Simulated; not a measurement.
# LaVO3: single-point calculation (part 1 of 2)

System: LaVO3 (Pnma, 20 atoms in the cell).
Method: DFT PBE+U, scalar-relativistic, plane waves, PAW, Ueff = 3.25 eV on V d, spin-polarised.

The structure derives from an entry of the Crystallography Open Database. Figures and captions count atoms from 1; the log counts them from 0 in places.

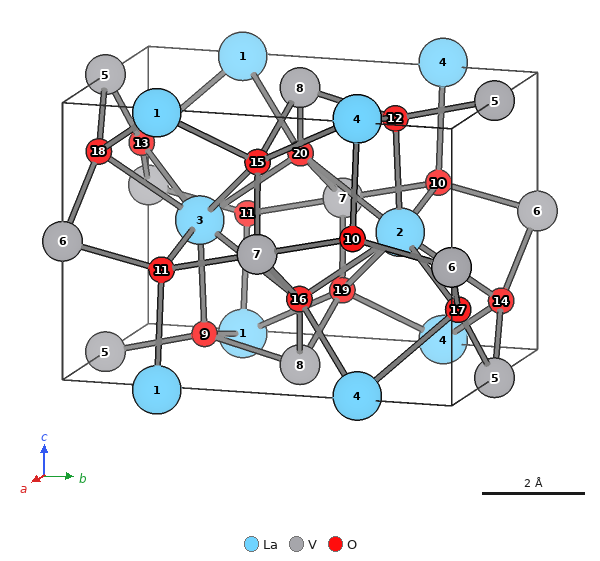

The input geometry (ball-and-stick view of the cell of the calculation, seen slightly off an axis; atoms are numbered from 1 in the order of the input).

## Input file
```yaml
crystal:
  lattice:
    - [5.5665309845, 0.0, 0.0]
    - [0.0, 8.0513994492, 0.0]
    - [0.0, 0.0, 5.5877406749]
  atoms:
    - { symbol: La, position: [0.0346155435, 0.25, 0.9946242207] }
    - { symbol: La, position: [0.4653844565, 0.75, 0.4946242207] }
    - { symbol: La, position: [0.5346155435, 0.25, 0.5053757793] }
    - { symbol: La, position: [0.9653844565, 0.75, 0.0053757793] }
    - { symbol: V, position: [0.5, 0.0, 0.0], spin: 1.69 }
    - { symbol: V, position: [0.0, 0.0, 0.5], spin: 1.69 }
    - { symbol: V, position: [0.0, 0.5, 0.5], spin: 1.69 }
    - { symbol: V, position: [0.5, 0.5, 0.0], spin: 1.69 }
    - { symbol: O, position: [0.4784810552, 0.25, 0.0834447223] }
    - { symbol: O, position: [0.0215189448, 0.75, 0.5834447223] }
    - { symbol: O, position: [0.9784810552, 0.25, 0.4165552777] }
    - { symbol: O, position: [0.5215189448, 0.75, 0.9165552777] }
    - { symbol: O, position: [0.2853026705, 0.045890514, 0.7151805426] }
    - { symbol: O, position: [0.2146973295, 0.954109486, 0.2151805426] }
    - { symbol: O, position: [0.7853026705, 0.454109486, 0.7848194574] }
    - { symbol: O, position: [0.7146973295, 0.545890514, 0.2848194574] }
    - { symbol: O, position: [0.7146973295, 0.954109486, 0.2848194574] }
    - { symbol: O, position: [0.7853026705, 0.045890514, 0.7848194574] }
    - { symbol: O, position: [0.2146973295, 0.545890514, 0.2151805426] }
    - { symbol: O, position: [0.2853026705, 0.454109486, 0.7151805426] }
basis:
  ecutwfc: 420
kpoints:
  mp_grid: { grid: [6, 4, 6] }
  band_path:
    path:
      - [0.0, 0.0, 0.0]
      - [0.5, 0.0, 0.0]
      - [0.5, 0.5, 0.0]
      - [0.0, 0.5, 0.0]
      - [0.0, 0.0, 0.5]
      - [0.5, 0.0, 0.5]
      - [0.5, 0.5, 0.5]
      - [0.0, 0.5, 0.5]
    npoints: 1
hamiltonian:
  xc: pbe
  hubbard: { sites: [{ species: V, l: d, u_eff: 3.25 }] }
scf:
  occupations: { method: gaussian, width: 0.02 }
  n_extra_bands: 13
output:
  forces: true
  stress: true
  eigenvalues: true
  populations: true
  write_density: true
  write_potential: true
  elf: true
  volumetric_format: npy
magnetization:
  spin_polarized: true
```

Run as:
```bash
dft run input.yaml --threads 4 --pin off --max-ram 10240MiB --backend cpu --events-out ev --progress --plain --runs-dir out
```

## Log
```
Warning: the band count 97 (scf.n_extra_bands) hosts the net moment |M| = 6.7600 μB (N_el = 168) but caps the reachable moment at 2·n_bands − N_el = 26.0000 μB, below the 108 bands that the automatic rule leaves for it — a moment growing past the seed, or the majority channel's smearing tail, pins there with fewer empty majority states than that count leaves; raise or omit scf.n_extra_bands unless the cap is intended
La: projections on atomic orbitals take those of the free atom [Kr 4d10] 4f0 5s2 5p6 5d1 6s2, of charge +0.00 (hamiltonian.pseudopotentials.projection_atoms); the dataset's partial waves leave at most 1.9e-5 of an orbital's norm unspanned inside its sphere
V: projections on atomic orbitals take those of the free atom [Ne] 3s2 3p6 3d3 4s2, of charge +0.00 (hamiltonian.pseudopotentials.projection_atoms); the dataset's partial waves leave at most 5.8e-7 of an orbital's norm unspanned inside its sphere
O: projections on atomic orbitals take those of the free atom [He] 2s2 2p4, of charge +0.00 (hamiltonian.pseudopotentials.projection_atoms); the dataset's partial waves leave at most 1.9e-8 of an orbital's norm unspanned inside its sphere
scf.n_extra_bands = 13 over 84 filled bands (N_el = 168.0): the run solves 97 bands
Engine: dft, x86_64-unknown-linux-gnu
Pseudopotentials: kind: paw
Pseudopotential: La, paw, valence charge 11, recommended cutoff 420 eV (normal), La.paw
Pseudopotential: V, paw, valence charge 13, recommended cutoff 420 eV (normal), V.paw
Pseudopotential: O, paw, valence charge 6, recommended cutoff 420 eV (normal), O.paw
Functional definition: PBE
  parameter kappa = 0.804
  parameter beta = 0.06672455060314922
  exchange = pbe_x(kappa = kappa, mu = beta*pi^2/3)
  correlation = pbe_c(beta = beta)
Crystal: 20 atoms, lattice volume = 250.433 Å³
Basis set: ecut = 420 eV, 4895 PW (Γ), exchange–correlation on 80×108×80 points (8 copies of the dense FFT grid, shifted against one another)
Bands: 97, of which v1, the nominal top of the filled ones, is band 84 counted from 1 (83 counted from 0)
Symmetry: 8 space group operations
Space group: Pnma (ITA 62), of the structure as read, at distance tolerance 6.3e-5 Å
Magnetic group: BNS 62.441 (UNI 539), of the structure as read, at distance tolerance 6.3e-5 Å
k-points: 48 of 144
Non-local potential: La, projectors of the file, l = 0: 3, l = 1: 2, l = 2: 2, l = 3: 3
Non-local potential: V, projectors of the file, l = 0: 3, l = 1: 2, l = 2: 3, l = 3: 1
Non-local potential: O, projectors of the file, l = 0: 2, l = 1: 2, l = 2: 1
PAW form: soft (Blöchl's): semilocal exchange-correlation on the pseudo side does not see the compensation charge
PAW one-centre angular grid: La, 590 points (default); XC on 64 Gauss nodes
PAW one-centre angular grid: V, 590 points (default); XC on 64 Gauss nodes
PAW one-centre angular grid: O, 110 points (default); XC on 64 Gauss nodes
Initial density: superposition of atomic densities (chi_scale 0.1, normalization cell, long waves kept (reshape's long-wave potential 0.00 eV rms))
Starting moments: Σ|m| = 6.76 μB on 4 of 20 sites
Initial wavefunctions: pseudopotential atomic-orbital guess
Functional: x = pbe(κ = 0.804, μ = 0.2195149727645171), c = pbe(β = 0.06672455060314922)
SCF iter   1: F=—  HF=-43475.197288 eV  |F-HF|=—  |Δ(HF+E_count)|=         —  Δρ=4.32e-2 (↑4.32e-2 ↓2.60e-2)  dr2=7.00e0  dr2_m=1.09e0  M=8.000 μB ∫|m|=9.050 μB  β_m=1.00  ethr=3.10e-3  ⟨swp⟩=5.3  Hψ=33616  notcnv=0
preconditioner: auto → Kerker (q_TF=auto, 2.553 Å⁻¹)  [metal: Δε(μ)=0.004 eV  Ē_g=10.104 eV  σ=0.020 eV  W_gap=0.13  n_scr=66 (ndim 8)  ℏωp=26.5 eV  f_vac=0.000  D(μ)=10.13/eV (n_scr^D=90)]
spin=Collinear: Kerker preconditioning applied to the charge; magnetization (m = ρ↑ − ρ↓) channel mixes plain (no charge-response kernel on spin).
SCF iter   2: F=—  HF=-43475.935222 eV  |F-HF|=—  |Δ(HF+E_count)|=   7.38e-1  Δρ=1.99e-2 (↑1.99e-2 ↓1.61e-2)  dr2=2.52e0  dr2_m=5.66e-2  M=8.000 μB ∫|m|=9.186 μB  β_m=1.00  ethr=3.10e-3  ⟨swp⟩=3.3  Hψ=16413  notcnv=0  defer=428
SCF iter   3: F=—  HF=-43476.728503 eV  |F-HF|=—  |Δ(HF+E_count)|=   7.93e-1  Δρ=1.26e-2 (↑1.26e-2 ↓9.27e-3)  dr2=9.52e-1  dr2_m=2.64e-2  M=8.000 μB ∫|m|=9.131 μB  β_m=1.00  ethr=1.50e-3  ⟨swp⟩=4.5  Hψ=14337  notcnv=0  defer=436
SCF iter   4: F=—  HF=-43477.284277 eV  |F-HF|=—  |Δ(HF+E_count)|=   5.56e-1  Δρ=4.18e-3 (↑4.18e-3 ↓3.60e-3)  dr2=6.06e-2  dr2_m=8.05e-3  M=8.000 μB ∫|m|=9.112 μB  β_m=1.00  ethr=5.67e-4  ⟨swp⟩=5.5  Hψ=21581  notcnv=0  defer=516
SCF iter   5: F=—  HF=-43477.783434 eV  |F-HF|=—  |Δ(HF+E_count)|=   4.99e-1  Δρ=7.46e-3 (↑7.46e-3 ↓2.20e-3)  dr2=8.21e-2  dr2_m=2.77e-2  M=8.000 μB ∫|m|=9.067 μB  β_m=0.30  ethr=3.61e-5  ⟨swp⟩=5.2  Hψ=16654  notcnv=0  defer=541
SCF iter   6: F=—  HF=-43478.242228 eV  |F-HF|=—  |Δ(HF+E_count)|=   4.59e-1  Δρ=9.13e-3 (↑9.13e-3 ↓1.79e-3)  dr2=9.03e-2  dr2_m=4.61e-2  M=8.000 μB ∫|m|=8.984 μB  β_m=0.30  ethr=3.61e-5  ⟨swp⟩=4.4  Hψ=17386  notcnv=0  defer=534
SCF iter   7: F=—  HF=-43478.579123 eV  |F-HF|=—  |Δ(HF+E_count)|=   3.37e-1  Δρ=4.29e-3 (↑3.67e-3 ↓4.29e-3)  dr2=2.37e-2  dr2_m=3.02e-2  M=8.000 μB ∫|m|=8.919 μB  β_m=0.30  ethr=3.61e-5  ⟨swp⟩=5.0  Hψ=20256  notcnv=0  defer=552
SCF iter   8: F=—  HF=-43478.808768 eV  |F-HF|=—  |Δ(HF+E_count)|=   2.30e-1  Δρ=3.68e-3 (↑3.68e-3 ↓3.23e-3)  dr2=3.72e-3  dr2_m=2.62e-2  M=8.000 μB ∫|m|=8.820 μB  β_m=0.30  ethr=1.41e-5  ⟨swp⟩=3.7  Hψ=16809  notcnv=0  defer=572
SCF iter   9: F=—  HF=-43478.965057 eV  |F-HF|=—  |Δ(HF+E_count)|=   1.56e-1  Δρ=3.74e-3 (↑3.74e-3 ↓2.35e-3)  dr2=5.12e-3  dr2_m=2.08e-2  M=8.000 μB ∫|m|=8.745 μB  β_m=0.30  ethr=2.21e-6  ⟨swp⟩=3.7  Hψ=18954  notcnv=0  defer=575
SCF iter  10: F=—  HF=-43479.063637 eV  |F-HF|=—  |Δ(HF+E_count)|=   9.86e-2  Δρ=3.11e-3 (↑3.11e-3 ↓2.05e-3)  dr2=1.60e-3  dr2_m=1.50e-2  M=8.000 μB ∫|m|=8.687 μB  β_m=0.30  ethr=2.21e-6  ⟨swp⟩=3.6  Hψ=18876  notcnv=0  defer=575
SCF iter  11: F=—  HF=-43479.124101 eV  |F-HF|=—  |Δ(HF+E_count)|=   6.05e-2  Δρ=2.59e-3 (↑2.59e-3 ↓1.75e-3)  dr2=1.73e-3  dr2_m=1.07e-2  M=8.000 μB ∫|m|=8.637 μB  β_m=0.30  ethr=9.52e-7  ⟨swp⟩=3.2  Hψ=18887  notcnv=0  defer=576
SCF iter  12: F=—  HF=-43479.161697 eV  |F-HF|=—  |Δ(HF+E_count)|=   3.76e-2  Δρ=1.92e-3 (↑1.92e-3 ↓1.69e-3)  dr2=3.03e-4  dr2_m=7.40e-3  M=8.000 μB ∫|m|=8.599 μB  β_m=0.30  ethr=9.52e-7  ⟨swp⟩=3.4  Hψ=19026  notcnv=0  defer=579
SCF iter  13: F=—  HF=-43479.185281 eV  |F-HF|=—  |Δ(HF+E_count)|=   2.36e-2  Δρ=1.69e-3 (↑1.29e-3 ↓1.69e-3)  dr2=4.02e-4  dr2_m=5.04e-3  M=8.000 μB ∫|m|=8.568 μB  β_m=0.30  ethr=1.80e-7  ⟨swp⟩=3.3  Hψ=20151  notcnv=0  defer=579
SCF iter  14: F=—  HF=-43479.200557 eV  |F-HF|=—  |Δ(HF+E_count)|=   1.53e-2  Δρ=1.59e-3 (↑1.59e-3 ↓1.02e-3)  dr2=5.88e-4  dr2_m=3.85e-3  M=8.000 μB ∫|m|=8.539 μB  β_m=0.30  ethr=1.80e-7  ⟨swp⟩=2.5  Hψ=18774  notcnv=0  defer=579
SCF iter  15: F=—  HF=-43479.210431 eV  |F-HF|=—  |Δ(HF+E_count)|=   9.87e-3  Δρ=1.43e-3 (↑1.43e-3 ↓8.12e-4)  dr2=6.92e-4  dr2_m=2.80e-3  M=8.000 μB ∫|m|=8.517 μB  β_m=0.30  ethr=1.80e-7  ⟨swp⟩=2.6  Hψ=17748  notcnv=0  defer=579
Mixer restart at iter 15: flushing history
spin-set hold released at iteration 15 (site moments' squared step at or under half its running peak, from the soft ceiling on): the magnetisation degrees of freedom join the quasi-Newton model from the next iteration; the mixer history was flushed
SCF iter  16: F=—  HF=-43479.427463 eV  |F-HF|=—  |Δ(HF+E_count)|=         —  Δρ=8.12e-3 (↑8.12e-3 ↓7.52e-4)  dr2=5.23e-2  dr2_m=4.00e-2  M=8.000 μB ∫|m|=8.463 μB  β_m=1.00  ethr=1.80e-7  ⟨swp⟩=2.6  Hψ=17502  notcnv=0  defer=579
Mixer restart at iter 16: flushing history
SCF iter  17: F=—  HF=-43479.252724 eV  |F-HF|=—  |Δ(HF+E_count)|=   1.75e-1  Δρ=1.24e-3 (↑1.24e-3 ↓7.27e-4)  dr2=3.40e-3  dr2_m=7.36e-4  M=8.000 μB ∫|m|=8.430 μB  β_m=0.30  ethr=2.98e-5  ⟨swp⟩=4.7  Hψ=19955  notcnv=0  defer=582
SCF iter  18: F=—  HF=-43479.253579 eV  |F-HF|=—  |Δ(HF+E_count)|=   8.55e-4  Δρ=1.01e-3 (↑1.01e-3 ↓4.99e-4)  dr2=2.19e-3  dr2_m=5.46e-4  M=8.000 μB ∫|m|=8.423 μB  β_m=0.65  ethr=2.02e-6  ⟨swp⟩=2.0  Hψ=12944  notcnv=0  defer=580
SCF iter  19: F=—  HF=-43479.256082 eV  |F-HF|=—  |Δ(HF+E_count)|=   2.50e-3  Δρ=4.65e-4 (↑4.65e-4 ↓2.54e-4)  dr2=6.19e-4  dr2_m=9.83e-5  M=8.000 μB ∫|m|=8.407 μB  β_m=0.77  ethr=1.30e-6  ⟨swp⟩=2.6  Hψ=17490  notcnv=0  defer=580
Mixer restart at iter 19: flushing history
SCF iter  20: F=—  HF=-43474.480302 eV  |F-HF|=—  |Δ(HF+E_count)|=         —  Δρ=4.76e-3 (↑4.76e-3 ↓3.20e-4)  dr2=3.40e-2  dr2_m=1.38e-2  M=8.000 μB ∫|m|=8.697 μB  β_m=1.00  ethr=3.68e-7  ⟨swp⟩=4.0  Hψ=25939  notcnv=0  defer=580
Mixer restart at iter 20: flushing history
SCF iter  21: F=—  HF=-43479.258817 eV  |F-HF|=—  |Δ(HF+E_count)|=    4.78e0  Δρ=5.19e-3 (↑5.19e-3 ↓2.46e-3)  dr2=1.11e-1  dr2_m=5.82e-3  M=8.000 μB ∫|m|=8.508 μB  β_m=0.77  ethr=2.98e-5  ⟨swp⟩=5.1  Hψ=24321  notcnv=0  defer=585
SCF iter  22: F=—  HF=-43479.267354 eV  |F-HF|=—  |Δ(HF+E_count)|=   8.54e-3  Δρ=3.08e-3 (↑2.50e-3 ↓3.08e-3)  dr2=5.50e-2  dr2_m=9.96e-4  M=8.000 μB ∫|m|=8.466 μB  β_m=0.65  ethr=2.98e-5  ⟨swp⟩=4.1  Hψ=21122  notcnv=0  defer=584
SCF iter  23: F=—  HF=-43479.256375 eV  |F-HF|=—  |Δ(HF+E_count)|=   1.10e-2  Δρ=1.13e-3 (↑1.13e-3 ↓1.71e-4)  dr2=1.66e-3  dr2_m=8.99e-4  M=8.000 μB ∫|m|=8.444 μB  β_m=0.82  ethr=2.98e-5  ⟨swp⟩=3.5  Hψ=16446  notcnv=0  defer=586
SCF iter  24: F=—  HF=-43479.258336 eV  |F-HF|=—  |Δ(HF+E_count)|=   1.96e-3  Δρ=2.62e-4 (↑2.62e-4 ↓1.57e-4)  dr2=9.15e-5  dr2_m=6.39e-5  M=8.000 μB ∫|m|=8.409 μB  β_m=0.91  ethr=9.90e-7  ⟨swp⟩=2.3  Hψ=15976  notcnv=0  defer=586
SCF iter  25: F=—  HF=-43479.258588 eV  |F-HF|=—  |Δ(HF+E_count)|=   2.53e-4  Δρ=1.91e-4 (↑1.91e-4 ↓1.17e-4)  dr2=1.28e-4  dr2_m=1.71e-5  M=8.000 μB ∫|m|=8.399 μB  β_m=0.96  ethr=5.44e-8  ⟨swp⟩=3.0  Hψ=18320  notcnv=0  defer=586
SCF iter  26: F=—  HF=-43479.258742 eV  |F-HF|=—  |Δ(HF+E_count)|=   1.54e-4  Δρ=1.49e-4 (↑1.49e-4 ↓7.25e-5)  dr2=4.44e-5  dr2_m=1.04e-5  M=8.000 μB ∫|m|=8.396 μB  β_m=0.98  ethr=5.44e-8  ⟨swp⟩=2.6  Hψ=17129  notcnv=0  defer=586
SCF iter  27: F=—  HF=-43479.258899 eV  |F-HF|=—  |Δ(HF+E_count)|=   1.57e-4  Δρ=1.21e-4 (↑1.21e-4 ↓4.77e-5)  dr2=2.70e-5  dr2_m=8.53e-6  M=8.000 μB ∫|m|=8.395 μB  β_m=0.57  ethr=2.64e-8  ⟨swp⟩=2.5  Hψ=17312  notcnv=0  defer=586
SCF iter  28: F=—  HF=-43479.259050 eV  |F-HF|=—  |Δ(HF+E_count)|=   1.51e-4  Δρ=9.44e-5 (↑9.44e-5 ↓1.61e-5)  dr2=1.15e-5  dr2_m=5.05e-6  M=8.000 μB ∫|m|=8.395 μB  β_m=0.26  ethr=1.61e-8  ⟨swp⟩=2.6  Hψ=18105  notcnv=0  defer=586
SCF iter  29: F=—  HF=-43479.259146 eV  |F-HF|=—  |Δ(HF+E_count)|=   9.60e-5  Δρ=7.33e-5 (↑7.33e-5 ↓1.89e-5)  dr2=6.54e-6  dr2_m=3.25e-6  M=8.000 μB ∫|m|=8.396 μB  β_m=0.79  ethr=6.84e-9  ⟨swp⟩=3.0  Hψ=19404  notcnv=0  defer=586
SCF iter  30: F=—  HF=-43479.616059 eV  |F-HF|=—  |Δ(HF+E_count)|=         —  Δρ=1.06e-2 (↑1.06e-2 ↓1.29e-4)  dr2=7.97e-2  dr2_m=6.56e-2  M=8.000 μB ∫|m|=8.394 μB  β_m=1.00  ethr=3.89e-9  ⟨swp⟩=3.5  Hψ=23544  notcnv=0  defer=588
Mixer restart at iter 30: flushing history
SCF iter  31: F=—  HF=-43479.240783 eV  |F-HF|=—  |Δ(HF+E_count)|=   3.75e-1  Δρ=1.02e-3 (↑1.02e-3 ↓5.89e-4)  dr2=2.07e-3  dr2_m=2.80e-4  M=8.000 μB ∫|m|=8.393 μB  β_m=0.87  ethr=2.98e-5  ⟨swp⟩=4.9  Hψ=20306  notcnv=0  defer=587
SCF iter  32: F=—  HF=-43479.244235 eV  |F-HF|=—  |Δ(HF+E_count)|=   3.45e-3  Δρ=6.74e-4 (↑6.74e-4 ↓2.55e-4)  dr2=7.59e-4  dr2_m=2.30e-4  M=8.000 μB ∫|m|=8.389 μB  β_m=0.94  ethr=1.23e-6  ⟨swp⟩=2.6  Hψ=18606  notcnv=0  defer=586
SCF iter  33: F=—  HF=-43479.246017 eV  |F-HF|=—  |Δ(HF+E_count)|=   1.78e-3  Δρ=6.38e-4 (↑6.38e-4 ↓2.67e-4)  dr2=8.62e-4  dr2_m=2.01e-4  M=8.000 μB ∫|m|=8.389 μB  β_m=0.97  ethr=4.52e-7  ⟨swp⟩=2.5  Hψ=17597  notcnv=0  defer=586
SCF iter  34: F=—  HF=-43479.247840 eV  |F-HF|=—  |Δ(HF+E_count)|=         —  Δρ=5.25e-4 (↑5.25e-4 ↓1.93e-4)  dr2=4.90e-4  dr2_m=1.33e-4  M=8.000 μB ∫|m|=8.387 μB  ethr=4.52e-7  ⟨swp⟩=2.5  Hψ=17588  notcnv=0  defer=586
Mixer restart at iter 34: flushing history
SCF iter  35: F=—  HF=-43479.259290 eV  |F-HF|=—  |Δ(HF+E_count)|=         —  Δρ=3.23e-5 (↑3.23e-5 ↓1.63e-5)  dr2=1.87e-6  dr2_m=7.83e-7  M=8.000 μB ∫|m|=8.395 μB  β_m=0.97  ethr=3.89e-9  ⟨swp⟩=5.7  Hψ=28007  notcnv=0  defer=583
SCF iter  36: F=—  HF=-43479.259294 eV  |F-HF|=—  |Δ(HF+E_count)|=   3.77e-6  Δρ=2.64e-5 (↑2.64e-5 ↓5.64e-6)  dr2=1.04e-6  dr2_m=3.41e-7  M=8.000 μB ∫|m|=8.395 μB  β_m=0.98  ethr=1.11e-9  ⟨swp⟩=2.1  Hψ=19379  notcnv=0  defer=582
SCF iter  37: F=—  HF=-43479.259301 eV  |F-HF|=—  |Δ(HF+E_count)|=         —  Δρ=4.37e-5 (↑4.37e-5 ↓8.74e-6)  dr2=1.84e-6  dr2_m=1.09e-6  M=8.000 μB ∫|m|=8.395 μB  β_m=1.00  ethr=6.22e-10  ⟨swp⟩=2.2  Hψ=16635  notcnv=0  defer=582
Mixer restart at iter 37: flushing history
SCF iter  38: F=—  HF=-43475.560889 eV  |F-HF|=—  |Δ(HF+E_count)|=         —  Δρ=1.91e-2 (↑1.91e-2 ↓9.06e-6)  dr2=4.62e-1  dr2_m=2.10e-1  M=8.000 μB ∫|m|=9.061 μB  ethr=2.98e-5  ⟨swp⟩=3.0  Hψ=17094  notcnv=0  defer=584
Mixer restart at iter 38: flushing history
SCF iter  39: F=—  HF=-43479.259296 eV  |F-HF|=—  |Δ(HF+E_count)|=         —  Δρ=2.27e-5 (↑2.27e-5 ↓9.35e-6)  dr2=1.05e-6  dr2_m=2.57e-7  M=8.000 μB ∫|m|=8.395 μB  β_m=0.98  ethr=6.22e-10  ⟨swp⟩=4.8  Hψ=28273  notcnv=0  defer=528
SCF iter  40: F=—  HF=-43479.259299 eV  |F-HF|=—  |Δ(HF+E_count)|=   2.23e-6  Δρ=2.35e-5 (↑2.35e-5 ↓1.07e-5)  dr2=1.47e-6  dr2_m=2.18e-7  M=8.000 μB ∫|m|=8.395 μB  β_m=0.99  ethr=6.22e-10  ⟨swp⟩=2.3  Hψ=19464  notcnv=0  defer=528
SCF iter  41: F=—  HF=-43479.259300 eV  |F-HF|=—  |Δ(HF+E_count)|=   1.71e-6  Δρ=2.34e-5 (↑2.34e-5 ↓1.22e-5)  dr2=1.70e-6  dr2_m=2.04e-7  M=8.000 μB ∫|m|=8.395 μB  β_m=0.27  ethr=6.22e-10  ⟨swp⟩=2.8  Hψ=17431  notcnv=0  defer=528
SCF iter  42: F=—  HF=-43479.259305 eV  |F-HF|=—  |Δ(HF+E_count)|=   5.15e-6  Δρ=1.52e-5 (↑1.52e-5 ↓1.77e-6)  dr2=1.88e-7  dr2_m=1.33e-7  M=8.000 μB ∫|m|=8.395 μB  β_m=0.84  ethr=6.22e-10  ⟨swp⟩=3.0  Hψ=18399  notcnv=0  defer=528
SCF iter  43: F=—  HF=-43479.259314 eV  |F-HF|=—  |Δ(HF+E_count)|=   8.31e-6  Δρ=1.11e-5 (↑1.11e-5 ↓2.16e-6)  dr2=1.53e-7  dr2_m=6.68e-8  M=8.000 μB ∫|m|=8.395 μB  β_m=0.76  ethr=1.12e-10  ⟨swp⟩=3.7  Hψ=23508  notcnv=0  defer=528
SCF iter  44: F=-43479.259318 eV  HF=-43479.259318 eV  |F-HF|=1.15e-8  |Δ(HF+E_count)|=   4.01e-6  Δρ=4.95e-6 (↑4.95e-6 ↓3.08e-6)  dr2=6.86e-8  dr2_m=1.28e-8  M=8.000 μB ∫|m|=8.395 μB  ethr=5.95e-11  ⟨swp⟩=20.7  Hψ=112911  notcnv=0
SCF 1 converged in 44 iterations: F = -43479.259318 eV  dr2 = 6.86e-8
  greatest PAW one-centre occupation: 1.000 electrons in one spin orbital (limit 2), on the V atom at site 6 (counted from 0), in its partial waves of l = 0
Symmetry: 4 space group operations
k-points: 56 of 144
Initial density: read from a saved state, or passed on in memory by an earlier SCF of this step, an earlier step, the calling program or the single point that the run made first
Starting moments: Σ|m| = 6.76 μB on 4 of 20 sites; this step starts from the density that it was given
Initial wavefunctions: those read from a saved state, or passed on in memory by an earlier step or the calling program
iter 1 solved again at ethr=4.08e-11 eV; its pass at ethr=5.95e-7 eV (dr2=6.86e-8 eV) is discarded
```

The run behind this (20 atoms in its input) took 20 min (wall time) on 4 threads of Intel Xeon at 2.7 GHz, with a peak memory of 8.3 GiB. The machine was shared with other jobs. The program was a development build.
